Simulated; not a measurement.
Single-point calculation of BN

BN (R3m, 2 atoms in the cell), computed with DFT, PBEsol, plane waves, PAW, no spin polarisation.

The structure derives from a Materials Project entry. Figures and captions count atoms from 1; the log counts them from 0 in places.

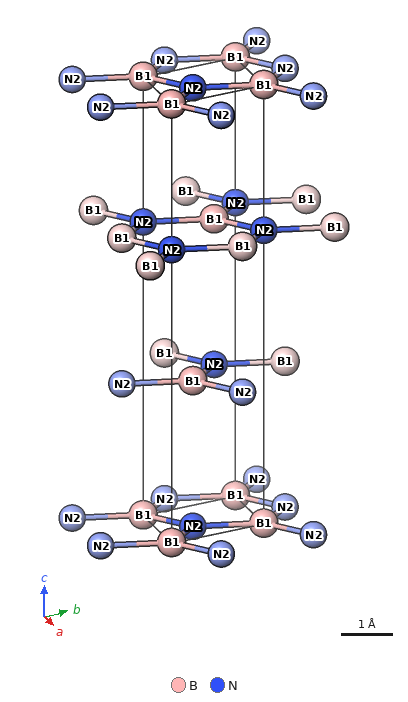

Fig. 1: The structure (ball-and-stick view of the cell 3 times as large as that of the calculation, set on its symmetry axes, seen slightly off an axis; neighbours outside the cell are drawn fainter; atoms are numbered from 1 in the order of the input). Near neighbours in the crystal (not all of them lie inside the picture): B has 3 N at 1.44 Å; N has 3 B at 1.44 Å.

**Input file**
```yaml
crystal:
  lattice:
    - [2.4824483733, 0.0016144349, -0.2236390444]
    - [-1.2325551688, 2.1548491852, 0.2236061255]
    - [-0.9782961022, -0.8733831515, 3.023852459]
  atoms:
    - { symbol: B, position: [0.9918251667, 0.9918174038, -0.0049714295] }
    - { symbol: "N", position: [0.6563238333, 0.3240665962, 0.9917764295] }
basis:
  ecutwfc: "350 eV"
kpoints:
  mp_grid: { grid: [12, 12, 12] }
hamiltonian:
  xc: pbesol
scf:
  occupations: { method: fixed }
output:
  forces: true
  eigenvalues: true
  stress: true
```

Run on 1 thread of Intel Xeon @ 2.70GHz, 189 GiB of memory available, shared host.

Run as:
```bash
dft run input.yaml --threads 1 --pin off --max-ram 3072MiB --backend cpu --events-out ev --progress --plain --runs-dir out
```

**The program's output**
```
Warning: 4 symmetry operations that the atoms keep within the bar at which the run's group was sought (crystal.symmetry.tolerance 1.0e-5, or twice it) were not taken beside the 2 unitary ones that the detection took (of a slab, those that keep its plane). If the more symmetric cell is meant, write the vectors of crystal.lattice to more decimals, or, with the positions in fractional coordinates, give it by lengths and angles (which lays the cell in the standard orientation, to which the deck's other Cartesian keys then refer), with the lengths that are meant to be equal typed equal, the angles likewise, and each angle that the symmetry fixes typed at its exact value (of a frozen-density pass: in the run whose state it reads). The detection then takes those 4 too, where the atoms keep them as a group. The lattice (crystal.lattice as typed, or as saved on a frozen-density pass laid at its state's geometry) misses each of them by more than the tolerance, the farthest off changing a squared length by the fraction 1.4e-5. The run does not impose them: its cell is that one, or, where this deck is also told that its lattice was moved onto its group, that cell laid onto the operations that were taken. If the cell is strained on purpose, what lies past the tolerance is rightly left out.
Warning: basis.ecutwfc = 350 eV is below the records' recommended 420 eV, and the density's cutoff is lower with it unless basis.ecutrho_ratio is high enough to keep the records' density cutoff: compare with a run at a higher cutoff
Engine: dft, x86_64-unknown-linux-gnu
Pseudopotentials: kind: paw
Pseudopotential: B, paw, valence charge 3, recommended cutoff 420 eV (normal), B.paw
Pseudopotential: N, paw, valence charge 5, recommended cutoff 420 eV (normal), N.paw
Functional definition: PBEsol
  exchange = pbesol_x
  correlation = pbesol_c
Crystal: 2 atoms, lattice volume = 15.954 Å³
Basis set: ecut = 350 eV, 231 PW (Γ), exchange–correlation on 32×32×48 points (8 copies of the dense FFT grid, shifted against one another)
Bands: 8, of which v1, the nominal top of the filled ones, is band 4 counted from 1 (3 counted from 0)
Symmetry: 2 space group operations
Space group: Cm (ITA 8), of the structure as read, at distance tolerance 2.5e-5 Å
k-points: 476 of 1728 (time reversal used)
Non-local potential: B, projectors of the file, l = 0: 2, l = 1: 2, l = 2: 1
Non-local potential: N, projectors of the file, l = 0: 2, l = 1: 2, l = 2: 1
PAW form: soft (Blöchl's): semilocal exchange-correlation on the pseudo side does not see the compensation charge
PAW frozen core: B, regenerated for the run's functional, and the local potential with it (the file was generated under x = pbe(κ = 0.804, μ = 0.2195149727645171), c = pbe(β = 0.06672455060314922))
PAW frozen core: N, regenerated for the run's functional, and the local potential with it (the file was generated under x = pbe(κ = 0.804, μ = 0.2195149727645171), c = pbe(β = 0.06672455060314922))
PAW one-centre angular grid: B, 110 points (default); XC on 64 Gauss nodes
PAW one-centre angular grid: N, 110 points (default); XC on 64 Gauss nodes
Initial density: superposition of atomic densities (neutral atoms: chi_scale 0, normalization atom), corrected by the library's trained network
Initial wavefunctions: pseudopotential atomic-orbital guess
Functional: x = pbesol(κ = 0.804, μ = 0.12345679012345678), c = pbesol(β = 0.046)
SCF iter   1: F=—  HF=-533.678668 eV  |F-HF|=—  |Δ(HF+E_count)|=         —  Δρ=1.08e-2  dr2=1.40e-2  ethr=1.77e-3  ⟨swp⟩=4.0  Hψ=21306  notcnv=0  defer=870
preconditioner: auto → none  [insulator: Δε(μ)=3.700 eV  Ē_g=19.008 eV  n_scr=2 (ndim 8)  ℏωp=26.3 eV  f_vac=0.000  ε∞_Penn≈2.9]
SCF iter   2: F=—  HF=-533.675684 eV  |F-HF|=—  |Δ(HF+E_count)|=   2.98e-3  Δρ=3.60e-3  dr2=1.37e-3  ethr=1.75e-4  ⟨swp⟩=2.9  Hψ=10134  notcnv=0  defer=945
SCF iter   3: F=—  HF=-533.675470 eV  |F-HF|=—  |Δ(HF+E_count)|=   2.14e-4  Δρ=1.34e-3  dr2=1.01e-4  ethr=1.71e-5  ⟨swp⟩=2.6  Hψ=6385  notcnv=0  defer=945
SCF iter   4: F=—  HF=-533.675571 eV  |F-HF|=—  |Δ(HF+E_count)|=   1.01e-4  Δρ=1.99e-4  dr2=1.54e-6  ethr=1.26e-6  ⟨swp⟩=2.8  Hψ=6556  notcnv=0  defer=945
SCF iter   5: F=—  HF=-533.675575 eV  |F-HF|=—  |Δ(HF+E_count)|=   4.67e-6  Δρ=2.13e-5  dr2=2.25e-8  ethr=1.93e-8  ⟨swp⟩=2.9  Hψ=5772  notcnv=0
SCF iter   6: F=-533.675575 eV  HF=-533.675575 eV  |F-HF|=1.14e-12  |Δ(HF+E_count)|=   4.15e-8  Δρ=1.74e-6  dr2=3.72e-10  ethr=2.81e-10  ⟨swp⟩=3.3  Hψ=19332  notcnv=0
SCF 1 converged in 6 iterations: F = -533.675575 eV  dr2 = 3.72e-10
  greatest PAW one-centre occupation: 0.797 electrons in one spin orbital (limit 2), on the N atom at site 1 (counted from 0), in its partial waves of l = 0
```

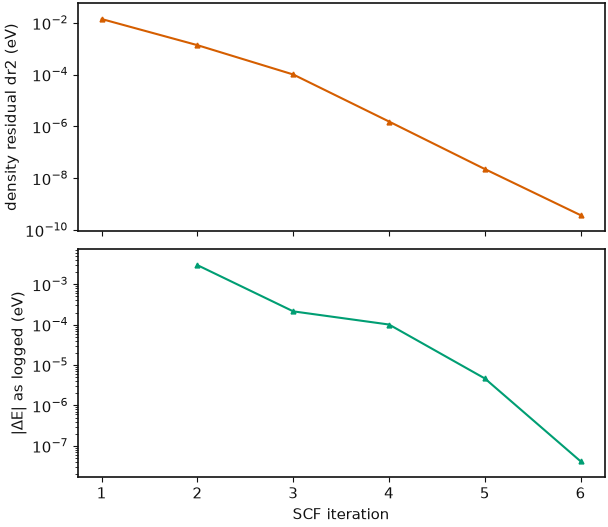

Fig. 2: Convergence of the self-consistent field: density residual dr2 and size of the energy change against the SCF iteration. The residual falls at every step.

```
SCF converged after 6 iterations
Free energy (F): -533.675575 eV
Harris-Foulkes:  -533.675575 eV  (|F-HF|=1.14e-12)
Internal energy: -533.675575 eV  (E = F + TS)
E sigma→0 (E₀):  -533.675575 eV
Fermi energy:    6.098969 eV
--- Per-component energies (eV) ---
  E_band       = -9.109713
  E_kinetic    = 184.318130
  E_local      = -293.235488  (includes V_loc(G=0)·N_el)
  E_nonlocal   = 57.653546
  E_hartree    = 89.710276
  E_xc         = -91.732623
  E_vxc        = -114.357712  (∫ρ·V_xc dr)
  E_paw        = -198.860391  (= ΣΔE_a)
  E_vpaw       = -22.908876  (= ΣTr[D̂ρ^β])
  E_aug_tail   = 0.000160  (compensation charges beyond the density's cutoff)
  E_ewald      = -281.571995
  E_core_change = 0.042810  (= ΣΔE_core)
  E_smearing   = -0.000000  (= −TS)
  E_closure    = -0.000000  (closes the sum)
  Σ components = -533.675575   (vs F -533.675575, Δ=0.00e0)
--- Forces (eV/Å), atoms counted from 1 ---
  atom   1  B      0.00019744    -0.00011441     0.00197069
  atom   2  N     -0.00019344     0.00011209    -0.00192603
  max |Σ_I F_I| component: 4.47e-5 eV/Å
--- Stress (GPa, compression-positive) ---
        6.034647       0.000034      -0.002282
        0.000034       6.034686       0.001322
       -0.002232       0.001293       6.009454
  P = ⅓ Tr σ = 6.0263 GPa (60.263 kbar)
--- Band table (eV; the first three rows and the last of 476) ---
  k-point 0: bands = ["-12.0250", "2.6407", "4.7702", "4.7702", "11.9432", "17.8046", "17.8046", "19.3945"]
  k-point 1: bands = ["-11.9853", "2.3133", "4.7687", "4.7687", "12.3966", "17.7944", "17.7944", "19.3779"]
  k-point 2: bands = ["-11.8746", "1.5202", "4.7548", "4.7548", "13.5360", "17.7564", "17.7564", "19.3346"]
  k-point 475: bands = ["-8.4413", "-2.8038", "1.7985", "4.5061", "9.8979", "15.8088", "21.2126", "25.5766"]
```

**Summary**

```tsv
quantity	value
outcome	converged
space group (tolerance 0.01 Å)	R3m (160)
electrons treated	8
free energy	−533.6756 eV
Fermi energy	6.099 eV
gap on the k-point mesh	3.80 eV
pressure	6.03 GPa
largest force (length of the vector)	0.002 eV/Å
wall time	4 s
peak memory	0.36 GiB
```

Settings chosen away from the usual ones: basis.ecutwfc set to 350 eV (from 420). These settings are looser than, or depart from, a standard set-up, so the numbers are not reference values for this system. Warnings of the run: the cutoff is below the recommended one; near-symmetries of the structure were not used.
